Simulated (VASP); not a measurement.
# HfO₂: dielectric calculation

- system: HfO₂ (Fm-3m, 3 atoms in the cell)
- method: Kohn-Sham DFT of a periodic cell, PBE, VASP PAW PBE potentials, recommended, no spin polarisation (VASP 6.6.1)

The structure derives from an entry of the Crystallography Open Database. It belongs to a series of runs on one base structure; here: grid = ENCUT=300 k=5x5x5 EDIFF=1e-08 PREC=Accurate LREAL=False SIGMA=0.01.

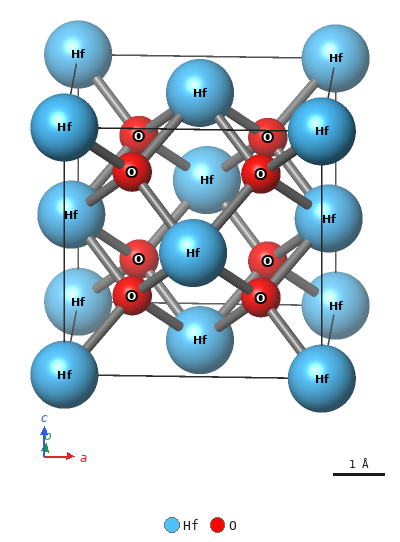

Figure 1. The structure as given in the input (ball-and-stick view of the cell 4 times as large as that of the calculation, set on its symmetry axes, seen at an oblique angle).

**INCAR**
```
ALGO = Normal ; EDIFF = 1E-8
ENCUT = 300 ; GGA = PE
ISIF = 2 ; ISMEAR = 0
LASPH = T ; LCHARG = F
LEPSILON = T ; LREAL = F
LWAVE = F ; NELM = 100
PREC = Accurate ; SIGMA = 0.01
```

**KPOINTS**
```
k-points
0
Gamma
  5 5 5
```

**POSCAR**
```
HfO2
1.0
    0.0000000000      2.5575000000      2.5575000000
    2.5575000000      0.0000000000      2.5575000000
    2.5575000000      2.5575000000      0.0000000000
Hf O
1 2
Direct
    0.0000000000      0.0000000000      0.0000000000
    0.7500000000      0.7500000000      0.7500000000
    0.2500000000      0.2500000000      0.2500000000
```

Launched with:
```bash
cat potpaw_PBE.64/Hf_pv/POTCAR potpaw_PBE.64/O/POTCAR > POTCAR
mpirun -np 1 vasp_std > vasp.out
```

**OSZICAR**
```
N       E                     dE             d eps       ncg     rms          rms(c)
DAV:   1     0.604537845363E+02    0.60454E+02   -0.98996E+03   315   0.950E+02
DAV:   2    -0.334772647884E+02   -0.93931E+02   -0.87592E+02   391   0.248E+02
DAV:   3    -0.356700838716E+02   -0.21928E+01   -0.21915E+01   377   0.390E+01
DAV:   4    -0.356816094471E+02   -0.11526E-01   -0.11524E-01   377   0.298E+00
DAV:   5    -0.356817261642E+02   -0.11672E-03   -0.11672E-03   370   0.258E-01    0.465E+01
DAV:   6    -0.308198981633E+02    0.48618E+01   -0.22653E+01   328   0.320E+01    0.406E+01
DAV:   7    -0.306664632430E+02    0.15343E+00   -0.68057E-01   370   0.722E+00    0.262E+01
DAV:   8    -0.306267646174E+02    0.39699E-01   -0.20498E-01   349   0.428E+00    0.410E+00
DAV:   9    -0.306175140712E+02    0.92505E-02   -0.31949E-02   342   0.151E+00    0.150E+00
DAV:  10    -0.306175389695E+02   -0.24898E-04   -0.45904E-03   400   0.513E-01    0.367E-01
[... 105 further cycles ...]
RMM:   3    -0.395120393801E+00    0.44809E-02   -0.70068E-03   860   0.676E-01    0.787E-01
RMM:   4    -0.410279492359E+00   -0.15159E-01   -0.79935E-03   899   0.735E-01    0.168E-01
RMM:   5    -0.414285122287E+00   -0.40056E-02   -0.32616E-04   864   0.150E-01    0.545E-02
RMM:   6    -0.415886069852E+00   -0.16009E-02   -0.22549E-05   908   0.424E-02    0.224E-02
RMM:   7    -0.416170638229E+00   -0.28457E-03   -0.34276E-06   872   0.145E-02    0.608E-03
RMM:   8    -0.416222246967E+00   -0.51609E-04   -0.29091E-07   925   0.420E-03    0.998E-04
RMM:   9    -0.416240080855E+00   -0.17834E-04   -0.36247E-08   916   0.133E-03    0.211E-04
RMM:  10    -0.416238777521E+00    0.13033E-05   -0.17007E-08   844   0.306E-04    0.930E-05
RMM:  11    -0.416239013041E+00   -0.23552E-06   -0.42976E-08   633   0.943E-05    0.553E-05
RMM:  12    -0.416238856212E+00    0.15683E-06    0.88594E-10   366   0.478E-05    0.330E-06
```

**Parts of OUTCAR**
```
EDIFF = 1E-8
   ENCUT = 300
   GGA = PE
   ISIF = 2
   ISMEAR = 0
   LASPH = T
   LEPSILON = T
   LREAL = F
   NELM = 100
   PREC = Accurate

 Found     10 irreducible k-points:

 Following reciprocal coordinates:
            Coordinates               Weight
  0.000000  0.000000  0.000000      1.000000
  0.200000  0.000000  0.000000      8.000000
  0.400000  0.000000  0.000000      8.000000
  0.200000  0.200000  0.000000      6.000000
  0.400000  0.200000  0.000000     24.000000
 -0.400000  0.200000  0.000000     24.000000
   k-points           NKPTS =     10   k-points in BZ     NKDIM =     10   number of bands    NBANDS=     15
   number of dos      NEDOS =    301   number of ions     NIONS =      3
   total plane-waves  NPLWV =   8000
   dimension x,y,z NGX =    20 NGY =   20 NGZ =   20
   dimension x,y,z NGXF=    40 NGYF=   40 NGZF=   40
   ions per type =               1   2
   NGX,Y,Z   is equivalent  to a cutoff of   9.19,  9.19,  9.19 a.u.
   NGXF,Y,Z  is equivalent  to a cutoff of  18.39, 18.39, 18.39 a.u.
 SYSTEM =  unknown system
   PREC   = accura    normal or accurate (medium, high low for compatibility)
   ISTART =      0    job   : 0-new  1-cont  2-samecut
   ICHARG =      2    charge: 1-file 2-atom 10-const
   ISPIN  =      1    spin polarized calculation?
   LNONCOLLINEAR =      F non collinear calculations
   LSORBIT =      F    spin-orbit coupling
   LASPH  =      T    aspherical Exc in radial PAW
   ENCUT  =  300.0 eV  22.05 Ry    4.70 a.u.   5.11  5.11  5.11*2*pi/ulx,y,z
   NELM   =    100;   NELMIN=  2; NELMDL= -5     # of ELM steps
   EDIFF  = 0.1E-07   stopping-criterion for ELM
   LREAL  =      F    real-space projection
   EDIFFG = 0.1E-06   stopping-criterion for IOM
   NSW    =      0    number of steps for IOM
   IBRION =     -1    ionic relax: 0-MD 1-quasi-New 2-CG
   NFREE  =      0    steps in history (QN), initial steepest desc. (CG)
   ISIF   =      2    stress and relaxation
   ISYM   =      2    0-nonsym 1-usesym 2-fastsym
   POTIM  = 0.5000    time-step for ionic-motion
   TEBEG  =    0.0;   TEEND  =   0.0 temperature during run
   PSTRESS=    0.0 pullay stress
   NELECT =      22.0000    total number of electrons
   NUPDOWN=      -1.0000    fix difference up-down
   EMIN   =  10.00;   EMAX   =-10.00  energy-range for DOS
   EFERMI =   0.00;   METHOD = LEGACY
   ISMEAR =     0;   SIGMA  =   0.01  broadening in eV -4-tet -1-fermi 0-gaus
   EFERMI_NEDOS =   21; number of points for ismear=-14 and -15
   IALGO  =     38    algorithm
   IMIX   =      4    mixing-type and parameters
     AMIX     =   0.40;   BMIX     =  1.00
     AMIX_MAG =   1.60;   BMIX_MAG =  1.00
  volume/ion in A,a.u.               =      11.15        75.26
  Fermi-wavevector in a.u.,A,eV,Ry     =   1.423607  2.690227 27.574337  2.026657
  Thomas-Fermi vector in A             =   2.544186
   LORBIT       =      0    0 simple, 1 ext, 2 COOP (PROOUT), +10 PAW based schemes
   GGA     = PE    functional components
   LHFCALC =     F    Hartree Fock is set to
   AEXX    =    0.0000 exact exchange contribution
   IVDW    =     0    specifies the selected vdW correction
   LEPSILON=     T    determine dielectric tensor
   LRPA    =     F    only Hartree local field effects (RPA)
 non-spin polarized calculation
 Gauss-broadening in eV      SIGMA  =   0.01
  energy-cutoff  :      300.00
  volume of cell :       33.46
 maximum number of plane-waves:       411
   NGX = 11   NGY = 11   NGZ = 11

--------------------------------------- Ionic step        1  -------------------------------------------

 number of electron      21.9999961 magnetization

 E-fermi :   3.8372     XC(G=0): -11.6965     alpha+bet :-12.4523

 val. band max:        3.7718041265   @ k =  -0.4000   0.4000   0.0000
 cond. band min:       7.8749525386   @ k =   0.0000   0.0000   0.0000
 fundamental gap:      4.1031484120
 Fermi energy:         3.8372451601

 k-point     1 :       0.0000    0.0000    0.0000
  band No.  band energies     occupation
      1     -25.7660      2.00000
      2     -25.7660      2.00000
      3     -25.7660      2.00000
      4     -14.6505      2.00000
      5     -11.8040      2.00000
      6      -1.1943      2.00000
      7      -1.1943      2.00000
      8      -1.1943      2.00000
      9       3.3944      2.00000
     10       3.3945      2.00000
     11       3.3945      2.00000
     12       7.8750      0.00000
     13       7.8750      0.00000
     14       9.6105      0.00000
     15      14.1595      0.00000

 k-point     2 :       0.2000    0.0000    0.0000
  band No.  band energies     occupation
      1     -25.9036      2.00000
      2     -25.7810      2.00000
      3     -25.7810      2.00000
      4     -14.1900      2.00000
      5     -12.1290      2.00000
      6      -0.8150      2.00000
      7      -0.8149      2.00000
      8      -0.2218      2.00000
      9       2.4011      2.00000
     10       2.8618      2.00000
     11       2.8618      2.00000
     12       8.4243      0.00000
     13       8.4243      0.00000
     14      10.8196      0.00000
     15      13.0140      0.00000

 k-point     3 :       0.4000    0.0000    0.0000
  band No.  band energies     occupation
      1     -26.1138      2.00000
      2     -25.8057      2.00000
      3     -25.8057      2.00000
      4     -13.5374      2.00000
      5     -12.4730      2.00000
      6      -0.2310      2.00000
      7      -0.2309      2.00000
      8       1.1237      2.00000
      9       1.1764      2.00000
     10       2.2733      2.00000
     11       2.2734      2.00000
     12       8.6206      0.00000
     13       8.6206      0.00000
     14      10.6699      0.00000
     15      13.2346      0.00000

 k-point     4 :       0.2000    0.2000    0.0000
  band No.  band energies     occupation
      1     -25.9143      2.00000
      2     -25.8038      2.00000
      3     -25.8038      2.00000
      4     -14.0234      2.00000
      5     -12.2556      2.00000
      6      -0.7696      2.00000
      7      -0.7696      2.00000
      8       0.3342      2.00000
      9       0.8502      2.00000
     10       3.3980      2.00000
     11       3.3980      2.00000
     12       8.3366      0.00000
     13       8.4546      0.00000
     14      11.3873      0.00000
     15      12.9767      0.00000

 k-point     5 :       0.4000    0.2000    0.0000
  band No.  band energies     occupation
      1     -26.0626      2.00000
      2     -25.8567      2.00000
      3     -25.8303      2.00000
      4     -13.3567      2.00000
      5     -12.6169      2.00000
      6      -0.6214      2.00000
      7      -0.1729      2.00000
      8       0.0298      2.00000
      9       1.8713      2.00000
     10       2.7560      2.00000
     11       2.8436      2.00000
     12       8.5883      0.00000
     13       8.7655      0.00000
     14      11.1194      0.00000
     15      12.3414      0.00000

 k-point     6 :      -0.4000    0.2000    0.0000
  band No.  band energies     occupation
      1     -26.0976      2.00000
      2     -25.9134      2.00000
      3     -25.8250      2.00000
      4     -13.1988      2.00000
      5     -12.6334      2.00000
      6      -0.7878      2.00000
      7       0.1293      2.00000
      8       0.3445      2.00000
      9       1.7170      2.00000
     10       2.3599      2.00000
     11       2.8772      2.00000
     12       8.4441      0.00000
     13       9.0340      0.00000
     14      10.7963      0.00000
     15      11.9489      0.00000

 [... further k-points ...]

  FORCE on cell =-STRESS in cart. coord.  units (eV):
  Direction    XX          YY          ZZ          XY          YZ          ZX
  --------------------------------------------------------------------------------------
  -------------------------------------------------------------------------------------
  Total      -10.4637627    -10.4637627    -10.4637627      0.0000000      0.0000000     -0.0000000
  in kB     -501.0966975   -501.0966975   -501.0966975      0.0000000      0.0000000     -0.0000000
  external PRESSURE =    -501.0966975 kB  Pullay stress =       0.0000000 kB

 VOLUME and BASIS-vectors are now :
 -----------------------------------------------------------------------------
  energy-cutoff  :      300.00
  volume of cell :       33.46
      direct lattice vectors                 reciprocal lattice vectors
     0.000000000  2.557500000  2.557500000    -0.195503421  0.195503421  0.195503421
     2.557500000  0.000000000  2.557500000     0.195503421 -0.195503421  0.195503421
     2.557500000  2.557500000  0.000000000     0.195503421  0.195503421 -0.195503421

 POSITION                                       TOTAL-FORCE (eV/Angst)
 -----------------------------------------------------------------------------------
      0.00000      0.00000      0.00000        -0.000000     -0.000000     -0.000000
      3.83625      3.83625      3.83625        -0.000000      0.000000     -0.000000
      1.27875      1.27875      1.27875         0.000000     -0.000000      0.000000
 -----------------------------------------------------------------------------------
    total drift:                                0.000000     -0.000000      0.000000

  FREE ENERGIE OF THE ION-ELECTRON SYSTEM (eV)
  ---------------------------------------------------
  free  energy   TOTEN  =       -30.6175016327 eV

  energy  without entropy=      -30.6175016327  energy(sigma->0) =      -30.61750163

 HEAD OF MICROSCOPIC STATIC DIELECTRIC TENSOR (INDEPENDENT PARTICLE, excluding Hartree and local field effects)
 ------------------------------------------------------
           5.325769     0.000000    -0.000000
          -0.000000     5.325769     0.000000
           0.000000     0.000000     5.325769
 ------------------------------------------------------

 Free energy of the ion-electron system (eV)
  ---------------------------------------------------
  ---------------------------------------------------
  free energy    TOTEN  =        -0.41623921 eV

  energy without entropy =       -0.41623921

------------------------ aborting loop because EDIFF is reached ----------------------------------------

--------------------------------------- Ionic step        2  -------------------------------------------

------------------------ aborting loop because EDIFF is reached ----------------------------------------

--------------------------------------- Ionic step        3  -------------------------------------------

 Free energy of the ion-electron system (eV)
  ---------------------------------------------------
  ---------------------------------------------------
  free energy    TOTEN  =        -0.41623886 eV

  energy without entropy =       -0.41623886

------------------------ aborting loop because EDIFF is reached ----------------------------------------

 PIEZOELECTRIC TENSOR FIELD DIRECTION 3  (e Angst)
 -----------------------------------------------------------------------------
     0.00018  0.00000  0.00000           ( -0.00001  0.00000  0.00000)
     0.00000  0.00018 -0.00000           (  0.00000 -0.00001  0.00000)
     0.00000  0.00000 -0.00067           (  0.00000  0.00000 -0.00000)

 PIEZOELECTRIC TENSOR FIELD DIRECTION 3  (C/m^2)
 -----------------------------------------------------------------------------
     0.00009  0.00000  0.00000
     0.00000  0.00009 -0.00000
     0.00000  0.00000 -0.00032

 MACROSCOPIC STATIC DIELECTRIC TENSOR (including local field effects in DFT)
 ------------------------------------------------------
           5.205000     0.000000    -0.000000
          -0.000000     5.205000     0.000000
          -0.000000     0.000000     5.205000
 ------------------------------------------------------

 PIEZOELECTRIC TENSOR (including local field effects)  for field in x, y, z        (e  Angst)
          XX          YY          ZZ          XY          YZ          ZX
  --------------------------------------------------------------------------------
  x     0.00000     0.00000     0.00000     0.00000     0.00000     0.00000
  y     0.00000     0.00000     0.00000     0.00000     0.00000     0.00000
  z     0.00000     0.00000     0.00000     0.00000     0.00000     0.00000

 PIEZOELECTRIC TENSOR (including local field effects)  for field in x, y, z        (C/m^2)
          XX          YY          ZZ          XY          YZ          ZX
  --------------------------------------------------------------------------------
  x     0.00000     0.00000     0.00000     0.00000     0.00000     0.00000
  y     0.00000     0.00000     0.00000     0.00000     0.00000     0.00000
  z     0.00000     0.00000     0.00000     0.00000     0.00000     0.00000

 BORN EFFECTIVE CHARGES (including local field effects) (in |e|, cummulative output)
 ---------------------------------------------------------------------------------
 ion    1
    1     5.45566     0.00000     0.00000
    2     0.00000     5.45566     0.00000
    3     0.00000     0.00000     5.45566
 ion    2
    1    -2.72783     0.00000     0.00000
    2     0.00000    -2.72783     0.00000
    3     0.00000     0.00000    -2.72783
 ion    3
    1    -2.72783     0.00000     0.00000
    2     0.00000    -2.72783     0.00000
    3     0.00000     0.00000    -2.72783
```

**CONTCAR**
```
HfO2
   1.00000000000000
     0.0000000000000000    2.5575000000000001    2.5575000000000001
     2.5575000000000001    0.0000000000000000    2.5575000000000001
     2.5575000000000001    2.5575000000000001    0.0000000000000000
  Hf              O
     1     2
Direct
     0.0000000000000000    0.0000000000000000    0.0000000000000000
     0.7500000000000000    0.7500000000000000    0.7500000000000000
     0.2500000000000000    0.2500000000000000    0.2500000000000000

  0.00000000E+00  0.00000000E+00  0.00000000E+00
  0.00000000E+00  0.00000000E+00  0.00000000E+00
  0.00000000E+00  0.00000000E+00  0.00000000E+00
```

**Key numbers**

- outcome: converged
- space group (tolerance 0.01 Å): Fm-3m (225)
- electrons treated: 22
- Fermi energy of the self-consistent step: 3.837 eV
- gap on the k-point mesh: 4.10 eV
- ε∞ (xx, yy, zz): 5.21, 5.21, 5.21
- hardware: 1 thread of Intel Xeon (Granite Rapids), 64 GiB of memory available, shared host
- wall time: 22 s
- peak memory: 0.13 GiB

**Notes**

Settings chosen away from the usual ones: grid = ENCUT=300 k=5x5x5 EDIFF=1e-08 PREC=Accurate LREAL=False SIGMA=0.01. The settings depart from the standard set-up of this series, which can bear on the numbers. Spin–orbit coupling is left out, which matters for Hf.
